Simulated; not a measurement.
Run report: Co$_{3}$O$_{4}$, geometry relaxation (part 1 of 3)

System: Co$_{3}$O$_{4}$ (Fd-3m, 14 atoms in the cell).
Method: DFT PBE+U, scalar-relativistic, plane waves, PAW, Ueff = 3.3 eV on Co d, spin-polarised.

The structure derives from an entry of the Crystallography Open Database. Figures and captions count atoms from 1; the log counts them from 0 in places.

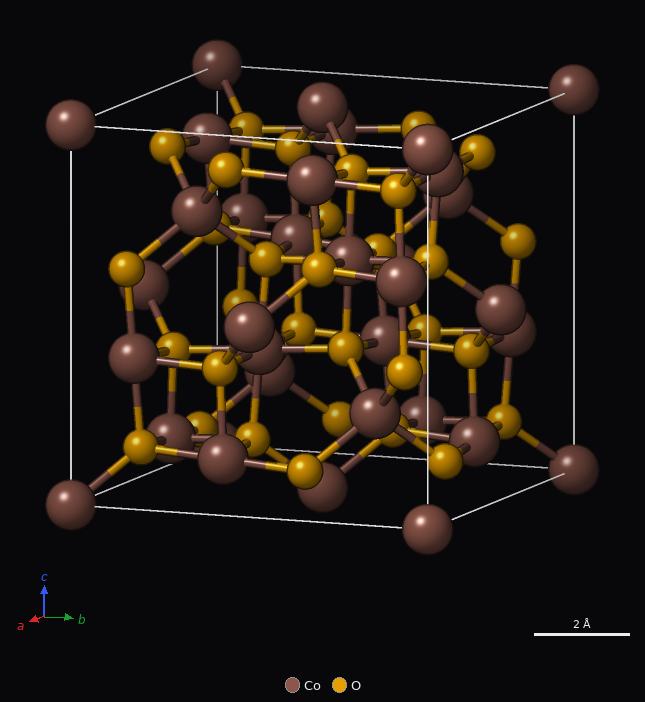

**Figure 1.** The structure as given in the input (ball-and-stick view of the cell 4 times as large as that of the calculation, set on its symmetry axes, seen slightly off an axis). Near neighbours in the crystal (not all of them lie inside the picture): Co has 6 O at 1.93 Å; Co has 4 O at 1.97 Å; O has 4 Co at 1.93 to 1.97 Å.

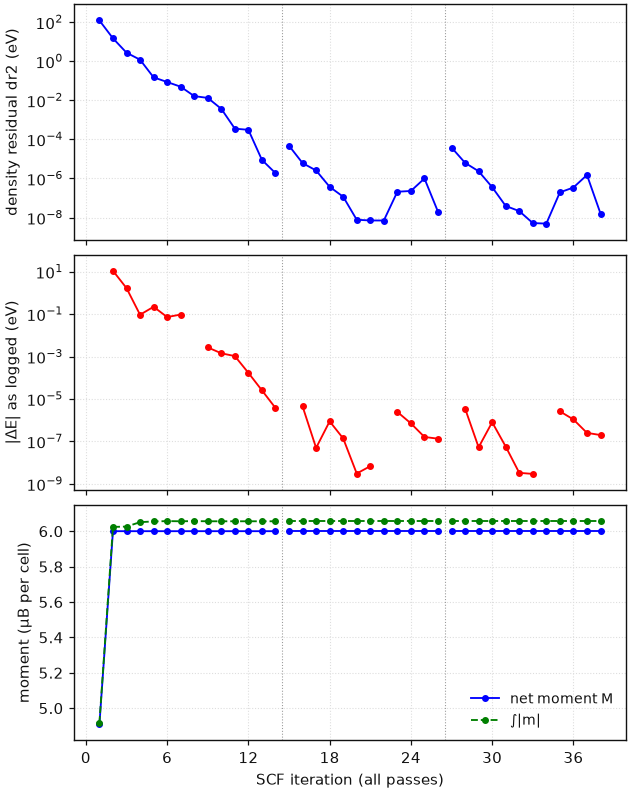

**Figure 2.** Convergence of the self-consistent field: density residual dr2, size of the energy change and magnetic moment against the SCF iteration. The dotted lines part the SCF passes of the relaxation: geometry steps, rejected trials and re-solves on a re-selected basis. The passes take 14, 12 and 12 iterations. The net moment goes from 4.9 to 6.0 μB per cell.

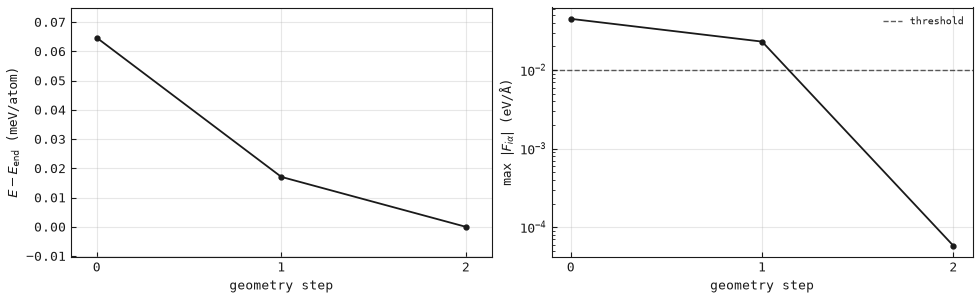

**Figure 3.** Progress of the relaxation, step by step (the first geometry is step 0 here and step 1 in the log). After 2 geometry steps the energy has fallen by 0.1 meV per atom. The largest force component goes from 0.045 to under 0.0001 eV/Å. No atom moves by more than 0.005 Å. The lattice vectors keep their values. The space group stays Fd-3m (No. 227).

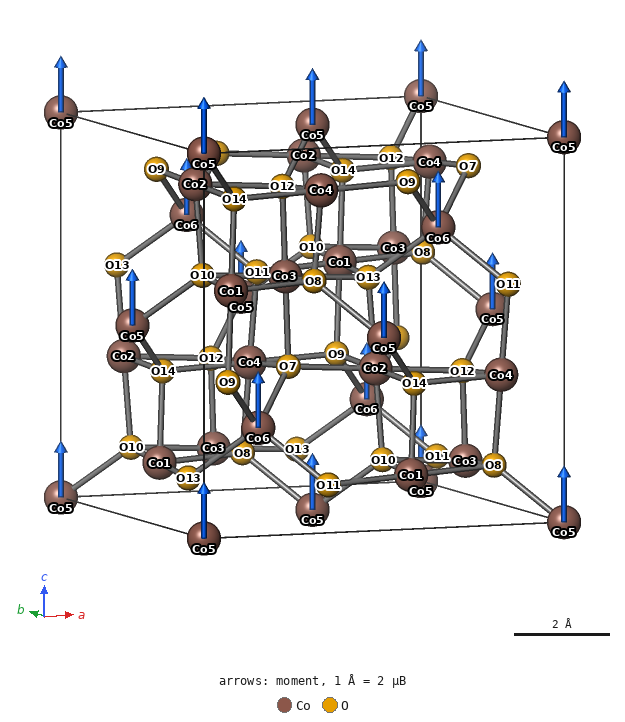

**Figure 4.** Magnetic moments of the sites as blue arrows (ball-and-stick view of the cell 4 times as large as that of the calculation, set on its symmetry axes, seen slightly off an axis; atoms are numbered from 1 in the order of the input); small moments hardly show. The run is collinear, so the axis drawn is arbitrary. Site moments: Co5, Co6 (2.42 μB); Co1, Co2, Co3, Co4 (0.06 μB). They are counted near the atoms and needn't add up to the moment of the cell.

The input and output of the run follow.

The input:
```yaml
crystal:
  lattice:
    - [0.0, 4.0813903873, 4.0813903873]
    - [4.0813903873, 0.0, 4.0813903873]
    - [4.0813903873, 4.0813903873, 0.0]
  atoms:
    - { symbol: Co, position: [0.625, 0.625, 0.625], spin: 0.07 }
    - { symbol: Co, position: [0.125, 0.625, 0.625], spin: 0.07 }
    - { symbol: Co, position: [0.625, 0.625, 0.125], spin: 0.07 }
    - { symbol: Co, position: [0.625, 0.125, 0.625], spin: 0.07 }
    - { symbol: Co, position: [3.07e-08, -3.07e-08, -3.07e-08], spin: 2.67 }
    - { symbol: Co, position: [0.2499999693, 0.2500000307, 0.2500000307], spin: 2.67 }
    - { symbol: O, position: [0.3893177426, 0.3893177366, 0.3893177373] }
    - { symbol: O, position: [0.4179532165, 0.8606822627, 0.8606822634] }
    - { symbol: O, position: [0.3893177292, 0.3893177253, 0.8320468144] }
    - { symbol: O, position: [0.8606822689, 0.4179531856, 0.8606822747] }
    - { symbol: O, position: [0.8320467835, 0.3893177373, 0.3893177366] }
    - { symbol: O, position: [0.8606822574, 0.8606822634, 0.8606822627] }
    - { symbol: O, position: [0.3893177311, 0.8320468144, 0.3893177253] }
    - { symbol: O, position: [0.8606822708, 0.8606822747, 0.4179531856] }
basis:
  ecutwfc: 420
  ecutrho_ratio: 4
kpoints:
  mp_grid: { grid: [4, 4, 4] }
hamiltonian:
  xc: pbe
  hubbard:
    sites:
      - { species: Co, l: d, u_eff: 3.3, starting_ns: start.occupation_matrices }
    ns_hold: { iters: 6 }
scf:
  occupations: { method: gaussian, width: 0.05 }
  lower_state_search: "off"
output:
  forces: true
  stress: true
  eigenvalues: true
  populations: true
magnetization:
  spin_polarized: true
relax:
  f_tol: 0.01
  max_steps: 40
```

Launch command:
```bash
dft run input.yaml --threads 4 --pin off --max-ram 10240MiB --backend cpu --events-out ev --progress --plain --runs-dir out
```

Output:
```
Warning: output.stress: scf.convergence.dr2_threshold = 1e-7 eV (the SCF's general default) is looser than the 1.4e-9 eV advised for a printed stress (1e-10 eV for each atom of the cell: 14). What an SCF threshold leaves in a stress goes as its square root, and in the free energy as the threshold itself, and one threshold admits the most on a small cell: of the crystals measured, under no hybrid functional and no lock of the moments, on runs that ended without the residual-converged pass, on stresses that held no estimate of that error, the worst erred by over 100 MPa in a component at 1e-7 eV an atom and by under 5 at 1e-10. Every solve of this run answers to scf.convergence.dr2_threshold, and the tensor of one is reported: a single SCF on the reported geometry and on this run's grids (its basis.xc_grid and basis.ecutrho_ratio typed), with scf.convergence.dr2_threshold at 1.4e-9 eV or tighter, prints it and tightens no other solve. Else set scf.convergence.dr2_threshold to 1.4e-9 eV or tighter. The threshold is an SCF's pass mark: one that does not reach it within its budget of iterations ends unconverged, or closes short of it on a stop that the run arms, and scf.convergence.dr2_threshold's page says what that costs each kind of run
Co: projections on atomic orbitals take those of the free atom [Ne] 3s2 3p6 3d7 4s2, of charge +0.00 (hamiltonian.pseudopotentials.projection_atoms); the dataset's partial waves leave at most 1.4e-6 of an orbital's norm unspanned inside its sphere
O: projections on atomic orbitals take those of the free atom [He] 2s2 2p4, of charge +0.00 (hamiltonian.pseudopotentials.projection_atoms); the dataset's partial waves leave at most 1.9e-8 of an orbital's norm unspanned inside its sphere
hamiltonian.hubbard.sites[].starting_ns: atoms 0, 1, 2, 3, 4, 5 take their starting occupation matrices from start.occupation_matrices, whose run converged (SHA-256 )
Engine: dft, aarch64-unknown-linux-gnu
Pseudopotentials: kind: paw
Pseudopotential: Co, paw, valence charge 17, recommended cutoff 420 eV (normal), Co.paw
Pseudopotential: O, paw, valence charge 6, recommended cutoff 420 eV (normal), O.paw
Functional definition: PBE
  parameter kappa = 0.804
  parameter beta = 0.06672455060314922
  exchange = pbe_x(kappa = kappa, mu = beta*pi^2/3)
  correlation = pbe_c(beta = beta)
Crystal: 14 atoms, lattice volume = 135.974 Å³
Basis set: ecut = 420 eV, 2685 PW (Γ), exchange–correlation on 80×80×80 points (8 copies of the dense FFT grid, shifted against one another)
Bands: 94, of which v1, the nominal top of the filled ones, is band 75 counted from 1 (74 counted from 0)
Symmetry: 48 space group operations
Space group: Fd-3m (ITA 227), of the structure as read, at distance tolerance 5.1e-5 Å
Magnetic group: BNS 227.128 (UNI 1630), of the structure as read, at distance tolerance 5.1e-5 Å
k-points: 8 of 64
Non-local potential: Co, projectors of the file, l = 0: 3, l = 1: 2, l = 2: 3, l = 3: 1
Non-local potential: O, projectors of the file, l = 0: 2, l = 1: 2, l = 2: 1
PAW form: soft (Blöchl's): semilocal exchange-correlation on the pseudo side does not see the compensation charge
PAW one-centre angular grid: Co, 590 points (default); XC on 64 Gauss nodes
PAW one-centre angular grid: O, 110 points (default); XC on 64 Gauss nodes
Initial density: superposition of atomic densities (chi_scale 0.1, normalization cell, long waves kept (reshape's long-wave potential 0.04 eV rms))
Starting moments: Σ|m| = 5.62 μB on 6 of 14 sites
Initial wavefunctions: pseudopotential atomic-orbital guess
Functional: x = pbe(κ = 0.804, μ = 0.2195149727645171), c = pbe(β = 0.06672455060314922)
SCF iter   1: F=—  HF=-35294.716124 eV  |F-HF|=—  |Δ(HF+E_count)|=         —  Δρ=1.86e-1 (↑1.57e-1 ↓1.86e-1)  dr2=1.21e2  dr2_m=1.21e0  M=4.909 μB ∫|m|=4.917 μB  β_m=0.30  ethr=3.10e-3  ⟨swp⟩=6.0  Hψ=4881  notcnv=0  defer=5
preconditioner: auto → Resta (q_TF=auto, 2.773 Å⁻¹)  ε∞=9.5  [insulator: Δε(μ)=0.096 eV  Ē_g=11.006 eV  σ=0.050 eV  W_gap=0.61  n_scr=58 (ndim 8)  ℏωp=32.2 eV  f_vac=0.000  D(μ)=6.67/eV (n_scr^D=58)  ε∞_Penn≈9.5]
spin=Collinear: Resta preconditioning applied to the charge; magnetization (m = ρ↑ − ρ↓) channel mixes plain (no charge-response kernel on spin).
SCF iter   2: F=—  HF=-35283.700357 eV  |F-HF|=—  |Δ(HF+E_count)|=    1.10e1  Δρ=9.17e-2 (↑8.38e-2 ↓9.17e-2)  dr2=1.48e1  dr2_m=1.05e0  M=6.000 μB ∫|m|=6.024 μB  β_m=0.30  ethr=3.10e-3  ⟨swp⟩=3.0  Hψ=3308  notcnv=0  defer=176
SCF iter   3: F=—  HF=-35282.017553 eV  |F-HF|=—  |Δ(HF+E_count)|=    1.68e0  Δρ=4.92e-2 (↑3.73e-2 ↓4.92e-2)  dr2=2.72e0  dr2_m=5.20e-1  M=6.000 μB ∫|m|=6.026 μB  β_m=1.00  ethr=3.10e-3  ⟨swp⟩=2.9  Hψ=2581  notcnv=0  defer=172
SCF iter   4: F=—  HF=-35281.924275 eV  |F-HF|=—  |Δ(HF+E_count)|=   9.33e-2  Δρ=2.23e-2 (↑2.22e-2 ↓2.23e-2)  dr2=1.19e0  dr2_m=1.25e-3  M=6.000 μB ∫|m|=6.051 μB  β_m=1.00  ethr=1.81e-3  ⟨swp⟩=3.0  Hψ=2918  notcnv=0  defer=172
SCF iter   5: F=—  HF=-35282.145425 eV  |F-HF|=—  |Δ(HF+E_count)|=   2.21e-1  Δρ=7.32e-3 (↑7.29e-3 ↓7.32e-3)  dr2=1.49e-1  dr2_m=1.57e-4  M=6.000 μB ∫|m|=6.055 μB  β_m=0.30  ethr=7.96e-4  ⟨swp⟩=2.6  Hψ=2342  notcnv=0  defer=172
Mixer restart at iter 5: flushing history
spin-set hold released at iteration 5 (site moments contracting): the magnetisation degrees of freedom join the quasi-Newton model from the next iteration; the mixer history was flushed
SCF iter   6: F=—  HF=-35282.217902 eV  |F-HF|=—  |Δ(HF+E_count)|=   7.25e-2  Δρ=5.12e-3 (↑5.12e-3 ↓5.04e-3)  dr2=8.60e-2  dr2_m=3.50e-4  M=6.000 μB ∫|m|=6.057 μB  β_m=0.60  ethr=9.93e-5  ⟨swp⟩=2.0  Hψ=1955  notcnv=0  defer=172
SCF iter   7: F=—  HF=-35282.313120 eV  |F-HF|=—  |Δ(HF+E_count)|=   9.52e-2  Δρ=4.30e-3 (↑3.65e-3 ↓4.30e-3)  dr2=4.94e-2  dr2_m=2.99e-4  M=6.000 μB ∫|m|=6.056 μB  β_m=0.60  ethr=5.73e-5  ⟨swp⟩=2.5  Hψ=2425  notcnv=0  defer=172
Mixer restart at iter 7: flushing history
SCF iter   8: F=—  HF=-35282.310557 eV  |F-HF|=—  |Δ(HF+E_count)|=         —  Δρ=1.87e-3 (↑1.87e-3 ↓1.69e-3)  dr2=1.63e-2  dr2_m=6.51e-5  M=6.000 μB ∫|m|=6.057 μB  β_m=0.60  ethr=3.29e-5  ⟨swp⟩=2.5  Hψ=2674  notcnv=0  defer=170
SCF iter   9: F=—  HF=-35282.313251 eV  |F-HF|=—  |Δ(HF+E_count)|=   2.69e-3  Δρ=1.92e-3 (↑1.92e-3 ↓1.92e-3)  dr2=1.32e-2  dr2_m=2.51e-5  M=6.000 μB ∫|m|=6.056 μB  β_m=0.48  ethr=1.09e-5  ⟨swp⟩=2.3  Hψ=2213  notcnv=0  defer=170
SCF iter  10: F=—  HF=-35282.311833 eV  |F-HF|=—  |Δ(HF+E_count)|=   1.42e-3  Δρ=7.20e-4 (↑7.20e-4 ↓6.80e-4)  dr2=3.64e-3  dr2_m=1.62e-5  M=6.000 μB ∫|m|=6.056 μB  β_m=0.63  ethr=8.83e-6  ⟨swp⟩=2.1  Hψ=1997  notcnv=0  defer=170
SCF iter  11: F=—  HF=-35282.312880 eV  |F-HF|=—  |Δ(HF+E_count)|=   1.05e-3  Δρ=3.14e-4 (↑2.59e-4 ↓3.14e-4)  dr2=3.53e-4  dr2_m=3.54e-6  M=6.000 μB ∫|m|=6.056 μB  β_m=0.72  ethr=2.42e-6  ⟨swp⟩=2.0  Hψ=1989  notcnv=0  defer=170
SCF iter  12: F=—  HF=-35282.313050 eV  |F-HF|=—  |Δ(HF+E_count)|=   1.70e-4  Δρ=3.02e-4 (↑3.02e-4 ↓2.94e-4)  dr2=3.08e-4  dr2_m=5.03e-7  M=6.000 μB ∫|m|=6.056 μB  β_m=0.63  ethr=2.35e-7  ⟨swp⟩=2.0  Hψ=2529  notcnv=0  defer=170
SCF iter  13: F=—  HF=-35282.313024 eV  |F-HF|=—  |Δ(HF+E_count)|=   2.55e-5  Δρ=4.17e-5 (↑4.16e-5 ↓4.17e-5)  dr2=8.87e-6  dr2_m=2.54e-8  M=6.000 μB ∫|m|=6.056 μB  β_m=0.73  ethr=2.06e-7  ⟨swp⟩=2.0  Hψ=1907  notcnv=0  defer=170
SCF iter  14: F=-35282.313027 eV  HF=-35282.313028 eV  |F-HF|=9.27e-7  |Δ(HF+E_count)|=   3.76e-6  Δρ=2.24e-5 (↑2.24e-5 ↓2.23e-5)  dr2=1.87e-6  dr2_m=1.52e-8  M=6.000 μB ∫|m|=6.056 μB  ethr=1.67e-9  ⟨swp⟩=10.9  Hψ=6457  notcnv=0
SCF 1 converged in 14 iterations: F = -35282.313027 eV  dr2 = 1.87e-6
  greatest PAW one-centre occupation: 1.003 electrons in one spin orbital (limit 2), on the Co atom at site 5 (counted from 0), in its partial waves of l = 1
relax step   1: F+E_penalty+E_count = -35282.31302687 eV  Δ(F+E_penalty+E_count) = +0.000e0 eV  max|allowed force component| = 4.499e-2 eV/Å  Δτ_max = 0.0000 Å  (14 SCF iters, dr2 threshold 2.50e-6 eV, accepted)
Initial density: handed on by an earlier stage of this run
Starting moments: Σ|m| = 5.62 μB on 6 of 14 sites; this step starts from the density that it was given
Initial wavefunctions: those handed on with the density
iter 1 solved again at ethr=3.08e-8 eV; its pass at ethr=3.10e-3 eV (dr2=4.62e-5 eV) is discarded
SCF iter   1: F=—  HF=-35282.313694 eV  |F-HF|=—  |Δ(HF+E_count)|=         —  Δρ=1.44e-4 (↑1.44e-4 ↓1.13e-4)  dr2=4.73e-5  dr2_m=1.32e-6  M=6.000 μB ∫|m|=6.056 μB  β_m=0.30  ethr=3.08e-8  ⟨swp⟩=1.9  Hψ=3898  notcnv=0  defer=64
preconditioner: auto → Resta (q_TF=auto, 2.773 Å⁻¹)  ε∞=9.4  [insulator: Δε(μ)=1.979 eV  Ē_g=11.070 eV  σ=0.050 eV  W_gap=1.00  n_scr=58 (ndim 8)  ℏωp=32.2 eV  f_vac=0.057  D(μ)=0.00/eV (n_scr^D=0)  ε∞_Penn≈9.4]
spin=Collinear: Resta preconditioning applied to the charge; magnetization (m = ρ↑ − ρ↓) channel mixes plain (no charge-response kernel on spin).
SCF iter   2: F=—  HF=-35282.313689 eV  |F-HF|=—  |Δ(HF+E_count)|=   4.48e-6  Δρ=7.32e-5 (↑5.67e-5 ↓7.32e-5)  dr2=6.11e-6  dr2_m=7.02e-7  M=6.000 μB ∫|m|=6.056 μB  β_m=0.32  ethr=3.08e-8  ⟨swp⟩=2.1  Hψ=1773  notcnv=0  defer=64
SCF iter   3: F=—  HF=-35282.313689 eV  |F-HF|=—  |Δ(HF+E_count)|=   4.95e-8  Δρ=4.52e-5 (↑4.21e-5 ↓4.52e-5)  dr2=2.56e-6  dr2_m=3.98e-7  M=6.000 μB ∫|m|=6.056 μB  β_m=0.50  ethr=4.08e-9  ⟨swp⟩=2.0  Hψ=1654  notcnv=0  defer=64
SCF iter   4: F=—  HF=-35282.313690 eV  |F-HF|=—  |Δ(HF+E_count)|=   8.81e-7  Δρ=1.43e-5 (↑8.67e-6 ↓1.43e-5)  dr2=3.72e-7  dr2_m=3.13e-8  M=6.000 μB ∫|m|=6.056 μB  β_m=0.59  ethr=1.71e-9  ⟨swp⟩=2.1  Hψ=2117  notcnv=0  defer=64
SCF iter   5: F=—  HF=-35282.313690 eV  |F-HF|=—  |Δ(HF+E_count)|=   1.38e-7  Δρ=6.72e-6 (↑4.75e-6 ↓6.72e-6)  dr2=1.16e-7  dr2_m=4.91e-9  M=6.000 μB ∫|m|=6.056 μB  β_m=0.58  ethr=2.48e-10  ⟨swp⟩=2.0  Hψ=2002  notcnv=0  defer=64
SCF iter   6: F=—  HF=-35282.313690 eV  |F-HF|=—  |Δ(HF+E_count)|=   3.06e-9  Δρ=1.85e-6 (↑1.85e-6 ↓1.50e-6)  dr2=7.70e-9  dr2_m=7.43e-10  M=6.000 μB ∫|m|=6.056 μB  β_m=0.69  ethr=7.74e-11  ⟨swp⟩=2.0  Hψ=1944  notcnv=0  defer=64
SCF iter   7: F=—  HF=-35282.313690 eV  |F-HF|=—  |Δ(HF+E_count)|=   6.80e-9  Δρ=1.45e-6 (↑1.45e-6 ↓1.23e-6)  dr2=7.09e-9  dr2_m=1.84e-10  M=6.000 μB ∫|m|=6.056 μB  β_m=0.69  ethr=5.14e-12  ⟨swp⟩=4.8  Hψ=4592  notcnv=0
Mixer restart at iter 7: flushing history
SCF iter   8: F=—  HF=-35282.313690 eV  |F-HF|=—  |Δ(HF+E_count)|=         —  Δρ=1.47e-6 (↑1.47e-6 ↓1.17e-6)  dr2=7.04e-9  dr2_m=1.81e-10  M=6.000 μB ∫|m|=6.056 μB  β_m=0.69  ethr=4.73e-12  ⟨swp⟩=1.0  Hψ=1335  notcnv=0
SCF iter   9: F=—  HF=-35282.313693 eV  |F-HF|=—  |Δ(HF+E_count)|=   2.45e-6  Δρ=1.52e-5 (↑1.19e-5 ↓1.52e-5)  dr2=2.09e-7  dr2_m=3.60e-8  M=6.000 μB ∫|m|=6.056 μB  β_m=0.85  ethr=4.69e-12  ⟨swp⟩=3.0  Hψ=3399  notcnv=0
SCF iter  10: F=—  HF=-35282.313693 eV  |F-HF|=—  |Δ(HF+E_count)|=   7.05e-7  Δρ=1.39e-5 (↑1.39e-5 ↓8.26e-6)  dr2=2.29e-7  dr2_m=3.24e-8  M=6.000 μB ∫|m|=6.056 μB  β_m=0.92  ethr=4.69e-12  ⟨swp⟩=3.0  Hψ=3108  notcnv=0
SCF iter  11: F=—  HF=-35282.313693 eV  |F-HF|=—  |Δ(HF+E_count)|=   1.62e-7  Δρ=1.94e-5 (↑1.36e-5 ↓1.94e-5)  dr2=9.95e-7  dr2_m=1.13e-8  M=6.000 μB ∫|m|=6.056 μB  β_m=0.74  ethr=4.69e-12  ⟨swp⟩=3.0  Hψ=3279  notcnv=0  recentre
SCF iter  12: F=-35282.313693 eV  HF=-35282.313693 eV  |F-HF|=1.61e-8  |Δ(HF+E_count)|=   1.34e-7  Δρ=4.52e-6 (↑4.52e-6 ↓1.58e-6)  dr2=1.98e-8  dr2_m=7.27e-9  M=6.000 μB ∫|m|=6.056 μB  ethr=4.69e-12  ⟨swp⟩=1.6  Hψ=4762  notcnv=0
SCF 2 converged in 12 iterations: F = -35282.313693 eV  dr2 = 1.98e-8
relax step   2: F+E_penalty+E_count = -35282.31369334 eV  Δ(F+E_penalty+E_count) = -6.665e-4 eV  max|allowed force component| = 2.308e-2 eV/Å  Δτ_max = 0.0014 Å  (12 SCF iters, dr2 threshold 1.27e-7 eV, accepted)
```

Run time: the PBE+U relaxation behind this (14 atoms in its input) took 22 s of wall time on 4 threads of Arm Neoverse V1, with a peak memory of 0.73 GiB. The host was shared with other jobs. The program was a development build.
